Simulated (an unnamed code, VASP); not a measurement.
# BaF2 (Frankdicksonite): VASP beside the unnamed code

Wanted: the spread between two codes on one cell, functional and k mesh. The cell comes out of the VASP series on this material, whose earlier steps may have relaxed, scaled or displaced it; both programs get it as it stands.

Main program and level: unnamed code; plane waves, with VASP 6.6.1 beside it; relaxation of cell and atoms at PBEsol and relaxation of cell and atoms at PBEsol, spin-orbit coupling.

## 1. The structure

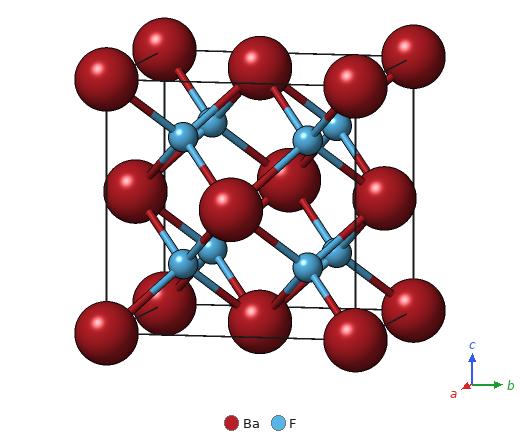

The cell as given, slightly off an axis (barium red, fluorine blue). This picture shows the conventional cell, with its axes. Some periodic images of atoms are drawn too.

## 2. The unnamed code: relaxation of cell and atoms, PBEsol

The unnamed code runs on its default PAW (the set named soft_2) files.

The relaxed volume is the usual yardstick between codes: its relative difference is about their pressure difference at one cell divided by the bulk modulus.

Contents of input.yaml:

```yaml
crystal:
  lattice:
    - [0.0, 3.0895204567, 3.0895204567]
    - [3.0895204567, 0.0, 3.0895204567]
    - [3.0895204567, 3.0895204567, 0.0]
  atoms:
    - { symbol: Ba, position: [0.0, 0.0, 0.0] }
    - { symbol: F, position: [0.75, 0.75, 0.75] }
    - { symbol: F, position: [0.25, 0.25, 0.25] }
hamiltonian:
  xc: pbesol
  pseudopotentials: { kind: paw }
kpoints:
  mp_grid: { grid: [6, 6, 6] }
scf:
  occupations: { method: gaussian, width: 0.03 }
relax:
  f_tol: 0.01
  max_steps: 60
  cell: { stress_tol: 0.05 }
output:
  forces: true
  stress: true
```

Run with:

```
$ dft run input.yaml --threads 4 --pin off --max-ram 9216MiB --backend cpu --events-out ev --progress --plain --runs-dir out
```

Numbers of over 12 decimals in the logs are rounded to 6 here.

Output:

```text
Engine: dft, aarch64-unknown-linux-gnu
Pseudopotentials: kind: paw
Pseudopotential: Ba, paw, valence charge 10, recommended cutoff 420 eV (normal), Ba.paw
Pseudopotential: F, paw, valence charge 7, recommended cutoff 420 eV (normal), F.paw
Functional definition: PBEsol
  exchange = pbesol_x
  correlation = pbesol_c
Crystal: 3 atoms, lattice volume = 58.980 Å³
Basis set: ecut = 420 eV, 1139 PW (Γ), exchange–correlation on 60×60×60 points (8 copies of the dense FFT grid, shifted against one another)
Bands: 16, of which v1, the nominal top of the filled ones, is band 12 counted from 1 (11 counted from 0)
Symmetry: 48 space group operations
Space group: Fm-3m (ITA 225), of the structure as read, at distance tolerance 3.9e-5 Å
k-points: 16 of 216
Non-local potential: Ba, projectors of the file, l = 0: 3, l = 1: 2, l = 2: 2, l = 3: 2
Non-local potential: F, projectors of the file, l = 0: 2, l = 1: 2, l = 2: 1
PAW form: soft (Blöchl's): semilocal exchange-correlation on the pseudo side does not see the compensation charge
PAW frozen core: Ba, regenerated for the run's functional, and the local potential with it (the file was generated under x = pbe(κ = 0.804, μ = 0.219515), c = pbe(β = 0.066725))
PAW frozen core: F, regenerated for the run's functional, and the local potential with it (the file was generated under x = pbe(κ = 0.804, μ = 0.219515), c = pbe(β = 0.066725))
PAW one-centre angular grid: Ba, 194 points (default); XC on 64 Gauss nodes
PAW one-centre angular grid: F, 110 points (default); XC on 64 Gauss nodes
Initial density: superposition of atomic densities (neutral atoms: chi_scale 0, normalization atom), corrected by the library's trained network
Initial wavefunctions: pseudopotential atomic-orbital guess
Functional: x = pbesol(κ = 0.804, μ = 0.123457), c = pbesol(β = 0.046)
SCF iter   1: F=—  HF=-7469.630597 eV  |F-HF|=—  |Δ(HF+E_count)|=         —  Δρ=1.20e-2  dr2=5.44e-2  ethr=1.77e-3  ⟨swp⟩=7.5  Hψ=1780  notcnv=0
preconditioner: auto → none  [insulator: Δε(μ)=6.573 eV  Ē_g=16.578 eV  σ=0.030 eV  W_gap=1.00  n_scr=14 (ndim 8)  ℏωp=23.7 eV  f_vac=0.138  D(μ)=0.00/eV (n_scr^D=0)  ε∞_Penn≈3.0]
SCF iter   2: F=—  HF=-7469.619469 eV  |F-HF|=—  |Δ(HF+E_count)|=   1.11e-2  Δρ=6.75e-3  dr2=1.65e-2  ethr=2.27e-4  ⟨swp⟩=2.9  Hψ=655  notcnv=0
SCF iter   3: F=—  HF=-7469.614770 eV  |F-HF|=—  |Δ(HF+E_count)|=   4.70e-3  Δρ=5.26e-4  dr2=1.02e-4  ethr=6.89e-5  ⟨swp⟩=2.4  Hψ=452  notcnv=0
SCF iter   4: F=—  HF=-7469.614864 eV  |F-HF|=—  |Δ(HF+E_count)|=   9.35e-5  Δρ=3.14e-4  dr2=3.33e-5  ethr=4.26e-7  ⟨swp⟩=2.0  Hψ=454  notcnv=0
SCF iter   5: F=—  HF=-7469.614884 eV  |F-HF|=—  |Δ(HF+E_count)|=   2.02e-5  Δρ=4.68e-5  dr2=7.12e-7  ethr=1.39e-7  ⟨swp⟩=2.0  Hψ=351  notcnv=0
SCF iter   6: F=-7469.614884 eV  HF=-7469.614884 eV  |F-HF|=1.36e-8  |Δ(HF+E_count)|=   7.19e-8  Δρ=8.69e-6  dr2=2.09e-8  ethr=4.17e-10  ⟨swp⟩=5.0  Hψ=1022  notcnv=0
SCF 1 converged in 6 iterations: F = -7469.614884 eV  dr2 = 2.09e-8
  greatest PAW one-centre occupation: 0.955 electrons in one spin orbital (limit 2), on the Ba atom at site 0 (counted from 0), in its partial waves of l = 0
relax step   1: F+E_penalty+E_count = -7469.61488410 eV  Δ(F+E_penalty+E_count) = +0.000e0 eV  max|allowed force component| = 1.696e-17 eV/Å  Δτ_max = 0.0000 Å  P = -1.194 GPa  Ω = 58.980 Å³  (6 SCF iters, dr2 threshold 1.00e-7 eV, accepted)
[...]
relax step   2: F+E_penalty+E_count = -7469.61933551 eV  Δ(F+E_penalty+E_count) = -4.451e-3 eV  max|allowed force component| = 2.698e-17 eV/Å  Δτ_max = 0.0000 Å  P = +1.587 GPa  Ω = 56.580 Å³  energy of the carried Pulay correction = +6.692e-3 eV  (5 SCF iters, dr2 threshold 3.00e-7 eV, rejected (line search))
[...]
relax step   3: F+E_penalty+E_count = -7469.62190506 eV  Δ(F+E_penalty+E_count) = -7.021e-3 eV  max|allowed force component| = 1.927e-17 eV/Å  Δτ_max = 0.0000 Å  P = -0.041 GPa  Ω = 57.926 Å³  energy of the carried Pulay correction = +2.906e-3 eV  (7 SCF iters, accepted)
[...]
relax step   4: F+E_penalty+E_count = -7469.61948805 eV  Δ(F+E_penalty+E_count) = +2.417e-3 eV  max|allowed force component| = 1.581e-17 eV/Å  Δτ_max = 0.0000 Å  P = -0.139 GPa  Ω = 57.926 Å³  stress off target by 1.39e-1 GPa  SCF on the basis re-selected at this cell (its energy is not comparable with the rows above)  (6 SCF iters)
[...]
relax step   5: F+E_penalty+E_count = -7469.61987991 eV  Δ(F+E_penalty+E_count) = -3.919e-4 eV  max|allowed force component| = 1.388e-17 eV/Å  Δτ_max = 0.0000 Å  P = +0.000 GPa  Ω = 57.801 Å³  energy of the carried Pulay correction = +3.380e-4 eV  (4 SCF iters, dr2 threshold 4.80e-8 eV, accepted)
[...]
relax step   6: F+E_penalty+E_count = -7469.61959114 eV  Δ(F+E_penalty+E_count) = +2.888e-4 eV  max|allowed force component| = 2.159e-17 eV/Å  Δτ_max = 0.0000 Å  P = -0.006 GPa  Ω = 57.801 Å³  stress off target by 6.45e-3 GPa  SCF on the basis re-selected at this cell (its energy is not comparable with the rows above)  (5 SCF iters)
basis re-selected at this cell: Δ(F+E_penalty+E_count) = +2.888e-4 eV, ΔP = -0.007 GPa vs the last step (what re-selecting the basis moved, of the pressure what is left beyond the Pulay correction that the steps carried, after the strain that the cell walked since its last selection, with what the two solves' SCF thresholds leave and, on support functions, any second-order correction that the steps lacked; it is no m [...]
SCF converged after 5 iterations
Free energy (F): -7469.619591 eV
Harris-Foulkes:  -7469.619591 eV  (|F-HF|=2.00e-11)
Internal energy: -7469.619591 eV  (E = F + TS)
E sigma→0 (E₀):  -7469.619591 eV
Fermi energy:    6.696473 eV
--- Per-component energies (eV) ---
  E_band       = -96.981458
  E_kinetic    = 582.972272
  E_local      = -1526.232929  (includes V_loc(G=0)·N_el)
  E_nonlocal   = 205.709054
  E_hartree    = 574.900056
  E_xc         = -326.101567
  E_vxc        = -340.931814  (∫ρ·V_xc dr)
  E_paw        = -5527.514412  (= ΣΔE_a)
  E_vpaw       = -168.302246  (= ΣTr[D̂ρ^β])
  E_aug_tail   = 0.004057  (compensation charges beyond the density's cutoff)
  E_ewald      = -1453.592442
  E_core_change = 0.236318  (= ΣΔE_core)
  E_smearing   = -0.000000  (= −TS)
  E_closure    = -0.000000  (closes the sum)
  Σ components = -7469.619591   (vs F -7469.619591, Δ=0.00e0)
--- Forces (eV/Å), atoms counted from 1 ---
  atom   1  Ba    -0.00000000     0.00000000    -0.00000000
  atom   2  F     -0.00000000    -0.00000000     0.00000000
  atom   3  F      0.00000000     0.00000000    -0.00000000
  max |Σ_I F_I| component: 1.85e-17 eV/Å
--- Stress (GPa, compression-positive) ---
       -0.006448      -0.000000      -0.000000
       -0.000000      -0.006448       0.000000
       -0.000000       0.000000      -0.006448
  P = ⅓ Tr σ = -0.0064 GPa (-0.064 kbar)
--- Relaxed structure (4 steps of the walk, 3 accepted, 2 SCFs on fresh bases) ---
  F+E_penalty+E_count = -7469.61959114 eV   max|allowed force component| = 2.159e-17 eV/Å   (the final SCF, on the basis selected at the relaxed cell)
  cell:  # Å, volume = 57.8012 Å³
    - [0, 3.068803, 3.068803]
    - [3.068803, 0, 3.068803]
    - [3.068803, 3.068803, 0]
  atoms:
    - { symbol: Ba, position: [0, 0, 0] }
    - { symbol: F, position: [0.750000, 0.750000, 0.750000] }
    - { symbol: F, position: [0.25, 0.25, 0.25] }
```

Wall time 1.8 s (4 threads of Arm Neoverse V2, shared host); peak memory 0.33 GiB; 5.7 s of CPU time.

## 3. VASP: relaxation of cell and atoms, PBEsol

The same cell, functional, mesh and smearing now go to VASP, with its own data sets and cutoff.

Lines of VASP's logs that name or quote its potential files are left out.

Contents of INCAR:

```
SYSTEM = BaF2
PREC = Accurate
ENCUT = 520
EDIFF = 1E-06
NELM = 100
ISMEAR = 0
SIGMA = 0.03
LREAL = .FALSE.
ALGO = Normal
GGA = PS
NBANDS = 18
LORBIT = 11
LWAVE = .FALSE.
LCHARG = .FALSE.
KPAR = 4
IBRION = 2
NSW = 50
ISIF = 3
EDIFFG = -0.006
```

Contents of POSCAR:

```
BaF2
1.0
    0.0000000000      3.0895204567      3.0895204567
    3.0895204567      0.0000000000      3.0895204567
    3.0895204567      3.0895204567      0.0000000000
Ba F
1 2
Direct
    0.0000000000      0.0000000000      0.0000000000
    0.7500000000      0.7500000000      0.7500000000
    0.2500000000      0.2500000000      0.2500000000
```

Contents of KPOINTS:

```
Automatic mesh
0
Gamma
6 6 6
0 0 0
```

PAW data sets: Ba_sv and F (PBE family, release 64).

Run with:

```
$ mpirun -np 4 vasp_std
```

Output:

```text
[banner, memory and clock lines left out]
running    4 mpi-ranks, on    1 nodes
 distrk:  each k-point on    1 cores,    4 groups
 distr:  one band on    1 cores,    1 groups

 POSCAR found type information on POSCAR BaF
 POSCAR found :  2 types and       3 ions
|                                                                             |
|               ----> ADVICE to this user running VASP <----                  |
|                                                                             |
|     You enforced a specific xc type in the INCAR file but a different       |
|     [... a line on the potential file left out ...]
|     I HOPE YOU KNOW WHAT YOU ARE DOING!                                     |
|                                                                             |

 LDA part: xc-table for (Slater+PW92), standard interpolation
 POSCAR, INCAR and KPOINTS ok, starting setup
 FFT: planning ... GRIDC
 FFT: planning ... GRID_SOFT
 FFT: planning ... GRID
 WAVECAR not read
 entering main loop
       N       E                     dE             d eps       ncg     rms          rms(c)
DAV:   1     0.147560729616E+03    0.14756E+03   -0.13170E+04   576   0.125E+03
DAV:   2    -0.122822750401E+02   -0.15984E+03   -0.15561E+03   736   0.272E+02
DAV:   3    -0.190537189043E+02   -0.67714E+01   -0.67540E+01   750   0.584E+01
DAV:   4    -0.191518949110E+02   -0.98176E-01   -0.98127E-01   742   0.644E+00
DAV:   5    -0.191550483688E+02   -0.31535E-02   -0.31532E-02   718   0.819E-01    0.800E+00
DAV:   6    -0.176498820750E+02    0.15052E+01   -0.67626E+00   598   0.201E+01    0.436E+00
DAV:   7    -0.176264534004E+02    0.23429E-01   -0.25935E-01   624   0.400E+00    0.220E+00
DAV:   8    -0.176314589987E+02   -0.50056E-02   -0.49927E-02   702   0.238E+00    0.276E-01
DAV:   9    -0.176383999393E+02   -0.69409E-02   -0.10633E-02   626   0.685E-01    0.138E-01
DAV:  10    -0.176416860936E+02   -0.32862E-02   -0.45830E-03   602   0.395E-01    0.393E-02
DAV:  11    -0.176416766087E+02    0.94849E-05   -0.14407E-04   730   0.917E-02    0.193E-02
DAV:  12    -0.176417155752E+02   -0.38966E-04   -0.76770E-05   596   0.525E-02    0.411E-03
DAV:  13    -0.176417156349E+02   -0.59696E-07   -0.70832E-07   638   0.608E-03
   1 F= -.17641716E+02 E0= -.17641716E+02  d E =-.176417E+02
 curvature:   0.00 expect dE= 0.000E+00 dE for cont linesearch  0.000E+00
 trial: gam= 0.00000 g(F)=  0.111E-47 g(S)=  0.999E-05 ort = 0.000E+00 (trialstep = 0.100E+01)
 search vector abs. value=  0.999E-05
 reached required accuracy - stopping structural energy minimisation
```

OUTCAR, selected parts (step 3):

```text
ion  position               nearest neighbor table
   1  0.000  0.000  0.000-   2 2.68   2 2.68   2 2.68   3 2.68   3 2.68   3 2.68   3 2.68   2 2.68

  LATTYP: Found a face centered cubic cell.
 ALAT       =     6.1790409134

 Subroutine GETGRP returns: Found 48 space group operations
 (whereof 48 operations were pure point group operations)

The static configuration has the point symmetry O_h .

 Found     16 irreducible k-points:

   k-points           NKPTS =     16   k-points in BZ     NKDIM =     16   number of bands    NBANDS=     18

   dimension x,y,z NGX =    32 NGY =   32 NGZ =   32
   dimension x,y,z NGXF=    64 NGYF=   64 NGZF=   64

   ENCUT  =  520.0 eV  38.22 Ry    6.18 a.u.   8.12  8.12  8.12*2*pi/ulx,y,z

   NELECT =      24.0000    total number of electrons

 k-points in reciprocal lattice and weights: Automatic mesh
   0.00000000  0.00000000  0.00000000       0.005
   0.16666667  0.00000000  0.00000000       0.037
   0.33333333  0.00000000  0.00000000       0.037
   0.50000000  0.00000000  0.00000000       0.019
   0.16666667  0.16666667  0.00000000       0.028
   0.33333333  0.16666667  0.00000000       0.111
   0.50000000  0.16666667  0.00000000       0.111
  -0.33333333  0.16666667  0.00000000       0.111
  -0.16666667  0.16666667  0.00000000       0.056
[...]
-0.33333333  0.33333333  0.16666667       0.111
  -0.33333333  0.50000000  0.16666667       0.056

 average (electrostatic) potential at core
       1 -36.8646       2 -77.4455       3 -77.4455

 E-fermi :  -2.0195

 k-point     1 :       0.0000    0.0000    0.0000
  band No.  band energies     occupation
    ...
      8      -3.7090      2.00000
      9      -3.7090      2.00000
     10      -2.2328      2.00000
     11      -2.2327      2.00000
     12      -2.2327      2.00000
     13       4.5207      0.00000
     14       6.9954      0.00000
     15       6.9954      0.00000
     16       9.2584      0.00000
     17       9.2584      0.00000
    ...

 k-point     2 :       0.1667    0.0000    0.0000
  band No.  band energies     occupation
    ...
      8      -3.5916      2.00000
      9      -3.4137      2.00000
     10      -2.4226      2.00000
     11      -2.2695      2.00000
     12      -2.2695      2.00000
     13       5.1284      0.00000
     14       6.9856      0.00000
     15       6.9856      0.00000
     16       8.9381      0.00000
     17       9.2837      0.00000
    ...

 k-point     3 :       0.3333    0.0000    0.0000
  band No.  band energies     occupation
    ...
      8      -3.3787      2.00000
      9      -2.8269      2.00000
     10      -2.7101      2.00000
     11      -2.3154      2.00000
     12      -2.3154      2.00000
     13       6.2475      0.00000
     14       6.9931      0.00000
     15       6.9931      0.00000
     16       8.2728      0.00000
     17       9.3750      0.00000
    ...

  Total       -0.0143928     -0.0143928     -0.0143928      0.0000000      0.0000000     -0.0000000
  in kB       -0.3909794     -0.3909794     -0.3909794      0.0000000      0.0000000     -0.0000000
  external PRESSURE =      -0.3909794 kB  Pullay stress =       0.0000000 kB

  energy-cutoff  :      520.00
  volume of cell :       58.98
      direct lattice vectors                 reciprocal lattice vectors
     0.000000000  3.089520457  3.089520457    -0.161837414  0.161837414  0.161837414
     3.089520457  0.000000000  3.089520457     0.161837414 -0.161837414  0.161837414
     3.089520457  3.089520457  0.000000000     0.161837414  0.161837414 -0.161837414

 POSITION                                       TOTAL-FORCE (eV/Angst)
 -----------------------------------------------------------------------------------
      0.00000      0.00000      0.00000         0.000000      0.000000     -0.000000
      4.63428      4.63428      4.63428        -0.000000     -0.000000     -0.000000
      1.54476      1.54476      1.54476         0.000000      0.000000      0.000000
 -----------------------------------------------------------------------------------
    total drift:                               -0.000000     -0.000000      0.000000

  FREE ENERGIE OF THE ION-ELECTRON SYSTEM (eV)
  ---------------------------------------------------
  free  energy   TOTEN  =       -17.6417156349 eV

  energy  without entropy=      -17.6417156349  energy(sigma->0) =      -17.64171563

 reached required accuracy - stopping structural energy minimisation

 total charge
# of ion       s       p       d       tot
------------------------------------------
    1        1.995   5.636   0.242   7.872
    2        1.732   4.348   0.000   6.080
    3        1.732   4.348   0.000   6.080
--------------------------------------------------
tot          5.459  14.332   0.242  20.033

[... 3 further parts left out ...]
```

CONTCAR:

```
BaF2
   1.00000000000000
     0.0000000000000000    3.0895204566999999    3.0895204566999999
     3.0895204566999999    0.0000000000000000    3.0895204566999999
     3.0895204566999999    3.0895204566999999    0.0000000000000000
  Ba              F
     1     2
Direct
     0.0000000000000000    0.0000000000000000    0.0000000000000000
     0.7500000000000000    0.7500000000000000    0.7500000000000000
     0.2500000000000000    0.2500000000000000    0.2500000000000000
```

## 4. Side by side

Known differences besides the PAW data sets themselves: both relaxations stop at a tolerance, which leaves soft axes loose, and VASP keeps its plane-wave basis; the cutoff is 420 eV in the unnamed code and 520 eV in VASP; the unnamed code makes its cores anew for this functional, VASP keeps those of its PBE data sets; VASP leaves aspherical gradient terms in its spheres out (LASPH is not set), the unnamed code keeps them; the unnamed code adds a Pulay correction to the stress that steers its cell, VASP none. Total energies have different zeros and are not compared.

Compared:

```csv
quantity,unnamed code,VASP,difference
volume (Å³),57.80,58.98,-2.00 %
"edge a after relaxation, in the typed setting (Å)",4.340,4.369,-0.67 %
```

The walks stopped with -0.01 GPa left in the unnamed code and -0.04 GPa in VASP; each walk ends within a tolerance, so the volume difference is uncertain by about these residues over the bulk modulus, most in soft cells.

A further unnamed-code single point at VASP's end cell gives -1.19 GPa where VASP has -0.04 GPa.

## 5. The unnamed code: relaxation of cell and atoms, PBEsol, spin-orbit coupling

The relaxed volume is the usual yardstick between codes: its relative difference is about their pressure difference at one cell divided by the bulk modulus.

The cell comes out of the VASP series on this material, whose earlier steps may have relaxed, scaled or displaced it; both programs get it as it stands.

input.yaml, the sections that differ from step 2:

```yaml
crystal:
  lattice:
    - [0.0, 3.089886949, 3.089886949]
    - [3.089886949, 0.0, 3.089886949]
    - [3.089886949, 3.089886949, 0.0]
  atoms:
    - { symbol: Ba, position: [0.0, 0.0, 0.0] }
    - { symbol: F, position: [0.75, 0.75, 0.75] }
    - { symbol: F, position: [0.25, 0.25, 0.25] }
hamiltonian:
  xc: pbesol
  pseudopotentials: { kind: paw_fr }
magnetization:
  noncollinear: true
  spin_orbit: true
# kpoints, scf, relax, output: as in step 2
```

Run with:

```
$ dft run input.yaml --threads 4 --pin off --max-ram 9216MiB --backend cpu --events-out ev --progress --plain --runs-dir out
```

Output:

```text
[...]
non-collinear run that drives no moment, with spin-orbit: no starting moment large enough to seed its density (crystal.atoms[].spin), no starting occupations that ask for one, no magnetisation constraint and no magnetic field, so the semilocal B_xc is pinned to zero
Crystal: 3 atoms, lattice volume = 59.001 Å³
[...]
P = ⅓ Tr σ = -0.0064 GPa (-0.064 kbar)
--- Relaxed structure (4 steps of the walk, 3 accepted, 2 SCFs on fresh bases) ---
[...]
cell:  # Å, volume = 57.7961 Å³
    - [0, 3.068712, 3.068712]
    - [3.068712, 0, 3.068712]
    - [3.068712, 3.068712, 0]
  atoms:
    - { symbol: Ba, position: [0, 0, 0] }
    - { symbol: F, position: [0.75, 0.75, 0.75] }
    - { symbol: F, position: [0.25, 0.25, 0.25] }
[key lines of the parts left out:]
SCF converged after 5 iterations
Magnetization: |M| = 0.0000 μB,  M = (+0.0000, +0.0000, +0.0000) μB
Free energy (F): -7474.291180 eV
Fermi energy:    6.705323 eV
```

Run time: 7.3 s. Hardware: 4 threads; peak memory 0.5 GiB.

[end of part 1 of 2]

[Lines on the potential files, build, host, timing and source positions are cut from VASP's logs without a mark.]

[Logs are printed without paths, hosts, clocks, repeated set-up lines and the standing remarks that a program may print on its own settings, such as how far it seeks lower states.]

[Hosts, paths, dates, database ids (printed as entryN), source tags and the programs' standing remarks are cut or masked in the printed files.]
